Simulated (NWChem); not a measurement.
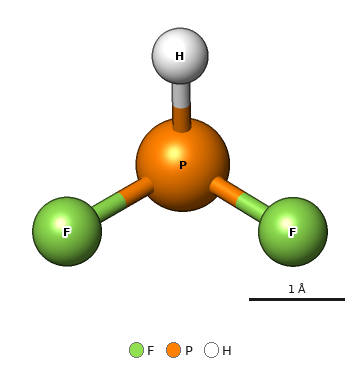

Fig. 1: The structure (ball-and-stick view, seen at a tilt).

**PHF₂: energy and gradient calculation (part 1 of 3)**

System: PHF₂ (difluorophosphine), SMILES FPF.
Method: revM06/4-31G, RKS, COSMO solvent benzene (NWChem 7.3.0).

The geometry comes from this level: GFN2-xTB.

**Output**
```
============================== echo of input deck ==============================
echo
start calc
memory stack 880 mb heap 220 mb global 1100 mb
charge 0
geometry noautosym nocenter noautoz
  F        1.200700       0.603880      -0.244050
  P       -0.020800      -0.433020      -0.460000
  F       -1.177160       0.665480      -0.195640
  H       -0.002740      -0.836340       0.899690
end
basis spherical bse
  * library 4-31G
end
cosmo
  dielec 2.2706
end
dft
  xc revm06
  mult 1
  grid coarse
  convergence density 0.001
end
set lindep:tol 0.0001
task dft gradient
================================================================================

             Northwest Computational Chemistry Package (NWChem) 7.3.0
             --------------------------------------------------------

           Job information
           ---------------

    nwchem branch   = 7.3.0
    use scalapack   = T
    input           = calc.nw
    prefix          = calc.
    data base       = ./calc.db
    status          = startup
    nproc           =        1

           Memory information
           ------------------

    heap     =     28835838 doubles =      220.0 Mbytes
    stack    =    115343355 doubles =      880.0 Mbytes
    global   =    144179200 doubles =     1100.0 Mbytes (distinct from heap & stack)
    total    =    288358393 doubles =     2200.0 Mbytes
    verify   = yes
    hardfail = no

           Directory information
           ---------------------

  0 permanent = .
  0 scratch   = .

                                NWChem Input Module
                                -------------------

 Scaling coordinates for geometry "geometry" by  1.889725989
 (inverse scale =  0.529177249)

                             Geometry "geometry" -> ""
                             -------------------------

 Output coordinates in angstroms (scale by  1.889725989 to convert to a.u.)

  No.       Tag          Charge          X              Y              Z
 ---- ---------------- ---------- -------------- -------------- --------------
    1 F                    9.0000     1.20070000     0.60388000    -0.24405000
    2 P                   15.0000    -0.02080000    -0.43302000    -0.46000000
    3 F                    9.0000    -1.17716000     0.66548000    -0.19564000
    4 H                    1.0000    -0.00274000    -0.83634000     0.89969000

      Atomic Mass
      -----------

      F                 18.998400
      P                 30.973760
      H                  1.007825

 Effective nuclear repulsion energy (a.u.)     116.3203019341

            Nuclear Dipole moment (a.u.)
            ----------------------------
        X                 Y               Z
 ---------------- ---------------- ----------------
    -0.1944150097     7.7338925809   -18.8169843258

            XYZ format geometry
            -------------------
     4
 geometry
 F                     1.20070000     0.60388000    -0.24405000
 P                    -0.02080000    -0.43302000    -0.46000000
 F                    -1.17716000     0.66548000    -0.19564000
 H                    -0.00274000    -0.83634000     0.89969000

 ==============================================================================
                                internuclear distances
 ------------------------------------------------------------------------------
       center one      |      center two      | atomic units |  angstroms
 ------------------------------------------------------------------------------
    2 P                |   1 F                |     3.05520  |     1.61674
    3 F                |   2 P                |     3.05514  |     1.61671
    4 H                |   2 P                |     2.68032  |     1.41836
 ------------------------------------------------------------------------------
                         number of included internuclear distances:          3
 ==============================================================================

 ==============================================================================
                                 internuclear angles
 ------------------------------------------------------------------------------
        center 1       |       center 2       |       center 3       |  degrees
 ------------------------------------------------------------------------------
    1 F                |   2 P                |   3 F                |    94.75
    1 F                |   2 P                |   4 H                |    92.56
    3 F                |   2 P                |   4 H                |    92.61
 ------------------------------------------------------------------------------
                            number of included internuclear angles:          3
 ==============================================================================

 Summary of "ao basis" -> "" (spherical)
 ------------------------------------------------------------------------------
       Tag                 Description            Shells   Functions and Types
 ---------------- ------------------------------  ------  ---------------------
 *                           4-31G                    on all atoms

                                 NWChem DFT Module
                                 -----------------

                      Basis "ao basis" -> "ao basis" (spherical)
                      -----
  [basis functions not shown]

 Summary of "ao basis" -> "ao basis" (spherical)
 ------------------------------------------------------------------------------
       Tag                 Description            Shells   Functions and Types
 ---------------- ------------------------------  ------  ---------------------
 F                           4-31G                   5        9   3s2p
 P                           4-31G                   7       13   4s3p
 H                           4-31G                   2        2   2s

 Summary of "ao basis" -> "ao basis" (spherical)
 ------------------------------------------------------------------------------
       Tag                 Description            Shells   Functions and Types
 ---------------- ------------------------------  ------  ---------------------
 F                           4-31G                   5        9   3s2p
 P                           4-31G                   7       13   4s3p
 H                           4-31G                   2        2   2s

 in cosmo_initialize ...

 solvent parameters
 solvname_short: unkn
 solvname_long:  unknown
 dielec:        2.2706

          ---------------
          -cosmo- solvent
          ---------------
 Cosmo: York-Karplus, doi: 10.1021/jp992097l
 dielectric constant -eps-     =   2.27
 screen = (eps-1)/(eps    )    =   0.55959
 surface charge correction     = lagrangian

   van der Waals surface
 --------------------------

 ---------- ATOMIC COORDINATES (A.U.) ------------ VDWR(ANG.) --
     1    2.26899399    1.14116773   -0.46118763     1.720
     2   -0.03930630   -0.81828915   -0.86927395     2.106
     3   -2.22450984    1.25757485   -0.36970599     1.720
     4   -0.00517785   -1.58045343    1.70016757     1.300
 number of segments per atom =         32
 number of   points per atom =         32
 atom (   nspa,  nppa )
 ----------------------
    1 (     22,     0 )       0
    2 (     18,     0 )       0
    3 (     21,     0 )       0
    4 (     18,     0 )       0
 number of -cosmo- surface points =       79
 molecular surface =     82.441 angstrom**2
 molecular volume  =     61.006 angstrom**3
 G(cav/disp)       =      1.272 kcal/mol
 -lineq- algorithm             =   0
 -bem- low  level              =   2
 -bem- from -octahedral-
 gaussian surface charge width =   4.50000
 degree of switching           =   1.00000
 switching function tolerance  =   0.00010
 atomic radii =
 --------------
    1  9.000  1.720
    2 15.000  2.106
    3  9.000  1.720
    4  1.000  1.300
 ...... end of -cosmo- initialization ......

  Caching 1-el integrals

            General Information
            -------------------
          SCF calculation type: DFT
          Wavefunction type:  closed shell.
          No. of atoms     :     4
          No. of electrons :    34
           Alpha electrons :    17
            Beta electrons :    17
          Charge           :     0
          Spin multiplicity:     1
          Use of symmetry is: off; symmetry adaption is: off
          Maximum number of iterations:  50
          AO basis - number of functions:    33
                     number of shells:    19
          Convergence on energy requested:  1.00D-06
          Convergence on density requested:  1.00D-03
          Convergence on gradient requested:  5.00D-04

              XC Information
              --------------
                       revM06 Method XC Functional
                     Hartree-Fock (Exact) Exchange  0.404
                        revM06 Exchange Functional  1.000
                      revM06 Correlation Potential  1.000

             Grid Information
             ----------------
          Grid used for XC integration:  coarse
          Radial quadrature: Mura-Knowles
          Angular quadrature: Lebedev.
          Tag              B.-S. Rad. Rad. Pts. Rad. Cut. Ang. Pts.
          ---              ---------- --------- --------- ---------
          F                   0.50       35           7.0       302
          P                   1.00       70           6.0       302
          H                   0.35       35           6.0       302
          Grid pruning is: on
          Number of quadrature shells:   175
          Spatial weights used:  Erf1

          Convergence Information
          -----------------------
          Convergence aids based upon iterative change in
          total energy or number of iterations.
          Levelshifting, if invoked, occurs when the
          HOMO/LUMO gap drops below (HL_TOL):  1.00D-02
          DIIS, if invoked, will attempt to extrapolate
          using up to (NFOCK): 10 stored Fock matrices.

                    Damping( 0%)  Levelshifting(0.5)       DIIS
                  --------------- ------------------- ---------------
          dE  on:    start            ASAP                start
          dE off:    2 iters         50 iters            50 iters

      Screening Tolerance Information
      -------------------------------
          Density screening/tol_rho:  1.00D-10
          AO Gaussian exp screening on grid/accAOfunc:  14
          CD Gaussian exp screening on grid/accCDfunc:  20
          XC Gaussian exp screening on grid/accXCfunc:  20
          Schwarz screening/accCoul:  1.00D-08

 Setting tolerance for linear dependence to 1.00D-04

      Superposition of Atomic Density Guess
      -------------------------------------

 Sum of atomic energies:        -539.31152669

      Non-variational initial energy
      ------------------------------

 Total energy =    -539.718533
 1-e energy   =    -982.083423
 2-e energy   =     326.044588
 HOMO         =      -0.268725
 LUMO         =       0.069587

   Time after variat. SCF:      0.1
   Time prior to 1st pass:      0.1

 Grid_pts file          = ./calc.gridpts.0
 Record size in doubles =  12289        No. of grid_pts per rec  =   3070
 Max. records in memory =     20        Max. recs in file   = *********

           Memory utilization after 1st SCF pass:
           Heap Space remaining (MW):        0.00                  46
          Stack Space remaining (MW):      115.34           115343020

   convergence    iter        energy       DeltaE   RMS-Dens  Diis-err    time
 ---------------- ----- ----------------- --------- --------- ---------  ------
     COSMO gas phase
 d= 0,ls=0.0,diis     1   -540.8065046084 -6.57D+02  3.02D-02  6.48D-01     0.2
 d= 0,ls=0.0,diis     2   -540.8155814193 -9.08D-03  1.34D-02  8.02D-01     0.3
 d= 0,ls=0.0,diis     3   -540.8841263306 -6.85D-02  1.71D-03  9.98D-03     0.5
 d= 0,ls=0.0,diis     4   -540.8848518175 -7.25D-04  4.58D-04  2.74D-04     0.6
 d= 0,ls=0.0,diis     5   -540.8848852985 -3.35D-05  7.11D-05  2.30D-06     0.7
 d= 0,ls=0.0,diis     6   -540.8848858089 -5.10D-07  1.96D-05  1.46D-07     0.8

           Memory utilization after 1st SCF pass:
           Heap Space remaining (MW):        0.00                  30
          Stack Space remaining (MW):      115.34           115343020

   convergence    iter        energy       DeltaE   RMS-Dens  Diis-err    time
 ---------------- ----- ----------------- --------- --------- ---------  ------
     COSMO solvation phase
 d= 0,ls=0.0,diis     1   -540.8901637431 -5.28D-03  2.26D-03  9.94D-04     0.9
 d= 0,ls=0.0,diis     2   -540.8904506971 -2.87D-04  4.15D-04  7.64D-04     1.1
 d= 0,ls=0.0,diis     3   -540.8905081364 -5.74D-05  1.33D-04  3.72D-05     1.2
 d= 0,ls=0.0,diis     4   -540.8905119337 -3.80D-06  2.96D-05  5.88D-07     1.3
 d= 0,ls=0.0,diis     5   -540.8905120173 -8.36D-08  4.03D-06  5.98D-09     1.5

         Total DFT energy =     -540.890512017328
      One electron energy =     -981.473010528850
           Coulomb energy =      368.922233461600
    Exchange-Corr. energy =      -44.577546616521
 Nuclear repulsion energy =      116.320301934103

             COSMO energy =       -0.082490267659

 Numeric. integr. density =       33.999989159691

     Total iterative time =      1.4s

                                   COSMO solvation results
                                   -----------------------

                 gas phase energy =      -540.884885808856
                 sol phase energy =      -540.890512017328
 (electrostatic) solvation energy =         0.005626208471 (    3.53 kcal/mol)

                       DFT Final Molecular Orbital Analysis
                       ------------------------------------

 Vector    1  Occ=2.000000D+00  E=-7.774042D+01
              MO Center= -2.1D-02, -4.3D-01, -4.6D-01, r^2= 4.1D-03
   Bfn.  Coefficient  Atom+Function         Bfn.  Coefficient  Atom+Function
  ----- ------------  ---------------      ----- ------------  ---------------
    10      0.991360  2 P  s                 11      0.029606  2 P  s

 Vector    2  Occ=2.000000D+00  E=-2.500881D+01
              MO Center= -1.6D-01,  6.4D-01, -2.2D-01, r^2= 1.4D+00
   Bfn.  Coefficient  Atom+Function         Bfn.  Coefficient  Atom+Function
  ----- ------------  ---------------      ----- ------------  ---------------
    23      0.750181  3 F  s                  1      0.646900  1 F  s
    24      0.042040  3 F  s                  2      0.036472  1 F  s

 Vector    3  Occ=2.000000D+00  E=-2.500853D+01
              MO Center=  1.9D-01,  6.3D-01, -2.2D-01, r^2= 1.4D+00
   Bfn.  Coefficient  Atom+Function         Bfn.  Coefficient  Atom+Function
  ----- ------------  ---------------      ----- ------------  ---------------
     1      0.750089  1 F  s                 23     -0.646793  3 F  s
     2      0.040554  1 F  s                 24     -0.034749  3 F  s

 Vector    4  Occ=2.000000D+00  E=-6.889060D+00
              MO Center= -2.1D-02, -4.3D-01, -4.6D-01, r^2= 9.0D-02
   Bfn.  Coefficient  Atom+Function         Bfn.  Coefficient  Atom+Function
  ----- ------------  ---------------      ----- ------------  ---------------
    11      1.007397  2 P  s                 10     -0.274095  2 P  s
    15      0.105356  2 P  s                 19     -0.034553  2 P  s

 Vector    5  Occ=2.000000D+00  E=-5.011762D+00
              MO Center= -2.1D-02, -4.3D-01, -4.6D-01, r^2= 8.3D-02
   Bfn.  Coefficient  Atom+Function         Bfn.  Coefficient  Atom+Function
  ----- ------------  ---------------      ----- ------------  ---------------
    12      0.966038  2 P  px                16      0.085654  2 P  px
    13     -0.025164  2 P  py

 Vector    6  Occ=2.000000D+00  E=-5.009400D+00
              MO Center= -2.1D-02, -4.4D-01, -4.6D-01, r^2= 8.3D-02
   Bfn.  Coefficient  Atom+Function         Bfn.  Coefficient  Atom+Function
  ----- ------------  ---------------      ----- ------------  ---------------
    13      0.902648  2 P  py                14     -0.345679  2 P  pz
    17      0.079548  2 P  py                18     -0.030743  2 P  pz

 Vector    7  Occ=2.000000D+00  E=-5.002385D+00
              MO Center= -2.1D-02, -4.4D-01, -4.7D-01, r^2= 8.3D-02
   Bfn.  Coefficient  Atom+Function         Bfn.  Coefficient  Atom+Function
  ----- ------------  ---------------      ----- ------------  ---------------
    14      0.903155  2 P  pz                13      0.345132  2 P  py
    18      0.078132  2 P  pz                17      0.029861  2 P  py
    12      0.027371  2 P  px
```

Cost: the NWChem run behind this (4 atoms in its input) needed 2.4 s on one thread of Intel Xeon Platinum 8488C (Sapphire Rapids). The command was `nwchem calc.nw > calc.out`. The host was shared with other jobs.
